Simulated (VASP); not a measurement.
# A VASP study of InSe (AM05): structure first, properties next, part 8 of 9

Aim: relax InSe, then compute properties on the relaxed cell. The start is a computed cell from the Materials Project.

VASP 6.6.1, plane waves and PAW; the level of theory is named at each step.

Still holding for the runs below: Spin-orbit coupling is off here; with elements this heavy it splits and shifts levels by tenths of an eV or more.

So far, least gap on mesh and path (eV): step 5 (band structure (AM05)) 1.07; step 10 (bands along the symmetry lines (AM05 + SOC)) 1.04; step 12 (bands along the symmetry lines (HSE06)) 1.87.

## (13) Bands along the symmetry lines (TB-mBJ)

This step: TB-mBJ; plane waves and PAW (In_d, Se) (VASP 6.6.1).

Levels along the symmetry lines show where the bands peak and cross; KPOINTS_OPT computes them in the converged potential. TB-mBJ is a local potential fitted to gaps: it costs far less than a hybrid but gives no energy.

The input, INCAR:

```
SYSTEM = InSe
PREC = Accurate
ENCUT = 400
EDIFF = 1E-06
NELM = 150
ISMEAR = 0
SIGMA = 0.05
LREAL = .FALSE.
ALGO = Normal
METAGGA = MBJ
LASPH = .TRUE.
NBANDS = 59
LORBIT = 11
LWAVE = .FALSE.
LCHARG = .FALSE.
KPAR = 4
```

The input, POSCAR:

```
InSe
1.0
    4.0216397993      0.0000000000      0.0000000000
   -2.0108198997      3.4828422311      0.0000000000
    0.0000000000      0.0000000000     18.9807636430
In Se
4 4
Direct
    0.0000000000      0.0000000000      0.5732770404
    0.0000000000      0.0000000000      0.4267229596
    0.3333333300      0.6666666700      0.9266888843
    0.3333333300      0.6666666700      0.0733111157
    0.6666666700      0.3333333300      0.8596825362
    0.6666666700      0.3333333300      0.1403174638
    0.3333333300      0.6666666700      0.6402509631
    0.3333333300      0.6666666700      0.3597490369
```

The input, KPOINTS:

```
Automatic mesh
0
Gamma
7 7 2
0 0 0
```

The input, KPOINTS_OPT:

```
Line mode
12
Line-mode
Reciprocal
  0.00000000   0.00000000   0.00000000 GAMMA
  0.50000000   0.00000000   0.00000000 M

  0.50000000   0.00000000   0.00000000 M
  0.33333333   0.33333333   0.00000000 K

  0.33333333   0.33333333   0.00000000 K
  0.00000000   0.00000000   0.00000000 GAMMA

  0.00000000   0.00000000   0.00000000 GAMMA
  0.00000000   0.00000000   0.50000000 A

  0.00000000   0.00000000   0.50000000 A
  0.50000000   0.00000000   0.50000000 L

  0.50000000   0.00000000   0.50000000 L
  0.33333333   0.33333333   0.50000000 H

  0.33333333   0.33333333   0.50000000 H
  0.00000000   0.00000000   0.50000000 A

  0.50000000   0.00000000   0.50000000 L
  0.50000000   0.00000000   0.00000000 M

  0.33333333   0.33333333   0.00000000 K
  0.33333333   0.33333333   0.50000000 H
```

The projector-augmented-wave data sets are In_d and Se (PBE family, release 64).

The run is started by

```sh
> mpirun -np 4 vasp_std
```

Log:

```text
[banner, memory and clock lines left out]
running    4 mpi-ranks, on    1 nodes
 distrk:  each k-point on    1 cores,    4 groups
 distr:  one band on    1 cores,    1 groups

 POSCAR found type information on POSCAR InSe
 POSCAR found :  2 types and       8 ions
 [... a notice as in an earlier step ...]

 LDA part: xc-table for (None), standard interpolation
 POSCAR, INCAR and KPOINTS ok, starting setup
 FFT: planning ... GRIDC
 FFT: planning ... GRID_SOFT
 FFT: planning ... GRID
 WAVECAR not read
 entering main loop
       N       E                     dE             d eps       ncg     rms          rms(c)
DAV:   1     0.233848337505E+04    0.23385E+04   -0.27994E+04  1888   0.114E+03
DAV:   2     0.171938734623E+04   -0.61910E+03   -0.58658E+03  1896   0.326E+02
DAV:   3     0.162041357240E+04   -0.98974E+02   -0.95834E+02  2236   0.150E+02
DAV:   4     0.161413704401E+04   -0.62765E+01   -0.62203E+01  2320   0.389E+01
DAV:   5     0.161387256658E+04   -0.26448E+00   -0.26432E+00  2664   0.762E+00    0.237E+01
DAV:   6     0.161753691411E+04    0.36643E+01   -0.27728E+01  2528   0.619E+01    0.971E+00
DAV:   7     0.161957988911E+04    0.20430E+01   -0.47000E+00  2009   0.152E+01    0.927E+00
DAV:   8     0.162042102475E+04    0.84114E+00   -0.97842E-01  2168   0.486E+00    0.619E+00
DAV:   9     0.162273376983E+04    0.23127E+01   -0.50369E-01  2239   0.325E+00    0.110E+00
DAV:  10     0.162224875040E+04   -0.48502E+00   -0.36488E-01  2053   0.359E+00    0.291E+00
DAV:  11     0.162277048131E+04    0.52173E+00   -0.54898E-02  2159   0.120E+00    0.905E-01
DAV:  12     0.162265466316E+04   -0.11582E+00   -0.23049E-02  2427   0.900E-01    0.131E+00
DAV:  13     0.162271686053E+04    0.62197E-01   -0.78420E-03  2330   0.408E-01    0.103E+00
DAV:  14     0.162270622757E+04   -0.10633E-01   -0.44556E-03  2924   0.181E-01    0.135E+00
DAV:  15     0.162310247508E+04    0.39625E+00   -0.81351E-03  1976   0.325E-01    0.911E-01
DAV:  16     0.162290516601E+04   -0.19731E+00   -0.10436E-02  1983   0.501E-01    0.906E-01
DAV:  17     0.162290651871E+04    0.13527E-02   -0.48994E-03  1985   0.341E-01    0.799E-01
DAV:  18     0.162287100652E+04   -0.35512E-01   -0.54513E-04  2223   0.103E-01    0.989E-01
DAV:  19     0.162290917436E+04    0.38168E-01   -0.58127E-04  2041   0.619E-02    0.122E+00
DAV:  20     0.162285943766E+04   -0.49737E-01   -0.86568E-04  2344   0.207E-01    0.170E+00
DAV:  21     0.162285433569E+04   -0.51020E-02   -0.14103E-04  2269   0.504E-02    0.173E+00
DAV:  22     0.162286161386E+04    0.72782E-02   -0.58845E-04  2069   0.115E-01    0.152E+00
DAV:  23     0.162288111816E+04    0.19504E-01   -0.55268E-04  2181   0.728E-02    0.141E+00
DAV:  24     0.162290993443E+04    0.28816E-01   -0.21374E-04  2035   0.851E-02    0.118E+00
DAV:  25     0.162289054079E+04   -0.19394E-01   -0.16374E-04  2243   0.782E-02    0.125E+00
DAV:  26     0.162289585583E+04    0.53150E-02   -0.90611E-05  2069   0.509E-02    0.123E+00
DAV:  27     0.162293445697E+04    0.38601E-01   -0.19279E-04  2148   0.432E-02    0.118E+00
DAV:  28     0.162301047574E+04    0.76019E-01   -0.78401E-04  2090   0.792E-02    0.994E-01
DAV:  29     0.162307521279E+04    0.64737E-01   -0.56301E-04  2183   0.759E-02    0.636E-01
DAV:  30     0.162307451131E+04   -0.70148E-03   -0.26316E-04  2078   0.669E-02    0.373E-01
[...]
DAV:  82     0.162311991131E+04   -0.47360E-04   -0.70455E-10   998   0.903E-05    0.692E-04
DAV:  83     0.162311989210E+04   -0.19212E-04   -0.39587E-10   998   0.822E-05    0.692E-04
DAV:  84     0.162311981533E+04   -0.76770E-04   -0.42634E-10   998   0.105E-04    0.546E-04
DAV:  85     0.162311983341E+04    0.18079E-04   -0.19141E-10   992   0.608E-05    0.609E-04
DAV:  86     0.162311985269E+04    0.19281E-04   -0.58449E-10   989   0.102E-04    0.579E-04
DAV:  87     0.162311978088E+04   -0.71809E-04   -0.12954E-09   989   0.201E-04    0.361E-04
DAV:  88     0.162311969879E+04   -0.82090E-04   -0.23832E-09   989   0.161E-04    0.310E-04
DAV:  89     0.162311965365E+04   -0.45144E-04   -0.65306E-10   989   0.100E-04    0.355E-04
DAV:  90     0.162311974983E+04    0.96182E-04   -0.92202E-10   989   0.125E-04    0.261E-04
DAV:  91     0.162311977948E+04    0.29653E-04   -0.80816E-10   989   0.140E-04    0.267E-04
DAV:  92     0.162311980633E+04    0.26850E-04   -0.15117E-10   989   0.557E-05    0.297E-04
DAV:  93     0.162311980577E+04   -0.56398E-06   -0.41929E-11   989   0.458E-05
   1 F= 0.16231198E+04 E0= 0.16231198E+04  d E =-.143450E-12
 Start KPOINTS_OPT (optional k-point list driver)
k-point batch [1-16\108]
       N       E                     dE             ncg
DAV:   1     0.313343215873E+04   -0.15769E+05     1896
DAV:   2    -0.679684674153E+04   -0.99303E+04     1896
DAV:   3    -0.849853618735E+04   -0.17017E+04     2228
DAV:   4    -0.860214304132E+04   -0.10361E+03     2272
DAV:   5    -0.860684659245E+04   -0.47036E+01     3088
DAV:   6    -0.860707179151E+04   -0.22520E+00     3264
DAV:   7    -0.860707959280E+04   -0.78013E-02     3152
DAV:   8    -0.860708018030E+04   -0.58750E-03     3072
DAV:   9    -0.860708023847E+04   -0.58170E-04     2600
DAV:  10    -0.860708024565E+04   -0.71872E-05     2040
DAV:  11    -0.860708024638E+04   -0.72861E-06     1400
[...]
k-point batch [97-108\108]
       N       E                     dE             ncg
DAV:   1     0.987151892647E+04   -0.24367E+05     1424
DAV:   2     0.256507413455E+04   -0.73064E+04     1424
DAV:   3     0.138529430382E+04   -0.11798E+04     1642
DAV:   4     0.131798060766E+04   -0.67314E+02     1864
DAV:   5     0.131446222156E+04   -0.35184E+01     2312
DAV:   6     0.131432661829E+04   -0.13560E+00     2504
DAV:   7     0.131432157173E+04   -0.50466E-02     2336
DAV:   8     0.131432120801E+04   -0.36372E-03     2472
DAV:   9     0.131432117230E+04   -0.35710E-04     1896
DAV:  10     0.131432116793E+04   -0.43758E-05     1560
DAV:  11     0.131432116743E+04   -0.50052E-06     1104
```

The job ended after 5.5 min (4 MPI ranks of Intel Xeon 6975P-C (Granite Rapids), shared host; peak memory 2 GiB).

Parts of OUTCAR (step 13):

```text
   NELECT =      76.0000    total number of electrons

 E-fermi :   2.9666

 k-point     1 :       0.0000    0.0000    0.0000
  band No.  band energies     occupation
    ...
     34       1.8810      2.00000
     35       1.8975      2.00000
     36       1.8976      2.00000
     37       2.3137      2.00000
     38       2.7351      2.00000
     39       4.7043      0.00000
     40       5.0498      0.00000
     41       6.0549      0.00000
     42       6.0798      0.00000
     43       7.9071      0.00000
    ...

  Total     -282.7719696   -282.7719696   -287.0980601      0.0000000      0.0000000      0.0000000
  in kB    -1704.1047462  -1704.1047462  -1730.1756170      0.0000000      0.0000000      0.0000000
  external PRESSURE =   -1712.7950365 kB  Pullay stress =       0.0000000 kB

 POSITION                                       TOTAL-FORCE (eV/Angst)
 -----------------------------------------------------------------------------------
      0.00000      0.00000     10.88124        -0.000000      0.000000     -1.288295
      0.00000      0.00000      8.09953         0.000000      0.000000      1.288295
     -0.00000      2.32189     17.58926        -0.000000      0.000000      1.291898
     -0.00000      2.32189      1.39150         0.000000     -0.000000     -1.291898
      2.01082      1.16095     16.31743        -0.000000      0.000000     -0.203022
      2.01082      1.16095      2.66333        -0.000000      0.000000      0.203022
     -0.00000      2.32189     12.15245         0.000000     -0.000000      0.208769
     -0.00000      2.32189      6.82831         0.000000     -0.000000     -0.208769
 -----------------------------------------------------------------------------------
    total drift:                                0.000178     -0.000103      0.000000

  FREE ENERGIE OF THE ION-ELECTRON SYSTEM (eV)
  ---------------------------------------------------
  free  energy   TOTEN  =      1623.1198057667 eV

  energy  without entropy=     1623.1198057667  energy(sigma->0) =     1623.11980577

[... 8 parts as in an earlier step ...]

[... 9 further parts left out ...]
```

This functional is a potential without an energy, so its energies, forces and stress mean nothing and are not read.

Numbers from this step:

```yaml
scf_cycles: 93
bands: 59
irreducible_k_points: 16
fermi_energy: 2.967 eV
least_gap_on_mesh_and_path: 1.969 eV
least_direct_gap_on_mesh_and_path: 1.969 eV
```

The electronic bands at the labelled points (eV, zero at the valence-band top; v1 is the highest filled band, c1 the lowest empty one):

```csv
point,v4,v3,v2,v1,c1,c2,c3,c4
Γ,-0.84,-0.84,-0.42,0.00,1.97,2.31,3.32,3.34
M,-1.73,-1.70,-1.10,-1.05,2.46,2.56,2.70,2.79
K,-1.58,-1.57,-1.22,-1.21,2.74,2.75,3.50,3.50
Γ,-0.84,-0.84,-0.42,0.00,1.97,2.31,3.32,3.34
A,-0.84,-0.84,-0.22,-0.21,2.15,2.15,3.33,3.34
L,-1.72,-1.71,-1.07,-1.07,2.48,2.50,2.76,2.78
H,-1.59,-1.57,-1.22,-1.21,2.74,2.75,3.49,3.50
A,-0.84,-0.84,-0.22,-0.21,2.15,2.15,3.33,3.34
jump to L,-1.72,-1.71,-1.07,-1.07,2.48,2.50,2.76,2.78
M,-1.73,-1.70,-1.10,-1.05,2.46,2.56,2.70,2.79
jump to K,-1.58,-1.57,-1.22,-1.21,2.74,2.75,3.50,3.50
H,-1.59,-1.57,-1.22,-1.21,2.74,2.75,3.49,3.50
```

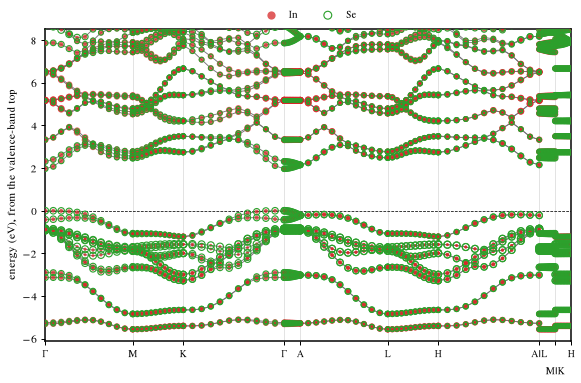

Electronic bands along the path; dots are coloured as in the legend, and their area grows with the weight.

The gap moves by +0.90 eV against AM05.

(Part 8 of 9 ends here.)

[Lines on the potential files, build, host, timing and source positions are cut from VASP's logs without a mark.]

[Logs are printed without paths, hosts, clocks, repeated set-up lines and the standing remarks that a program may print on its own settings, such as how far it seeks lower states.]

[Hosts, paths, dates, database ids (printed as entryN), source tags and the programs' standing remarks are cut or masked in the printed files.]

[A measured line is paired with the nearest computed mode of its activity, which favours agreement.]

[In band tables of VASP the shares of atoms and orbitals are scaled to a sum of 1 inside the atoms' spheres.]
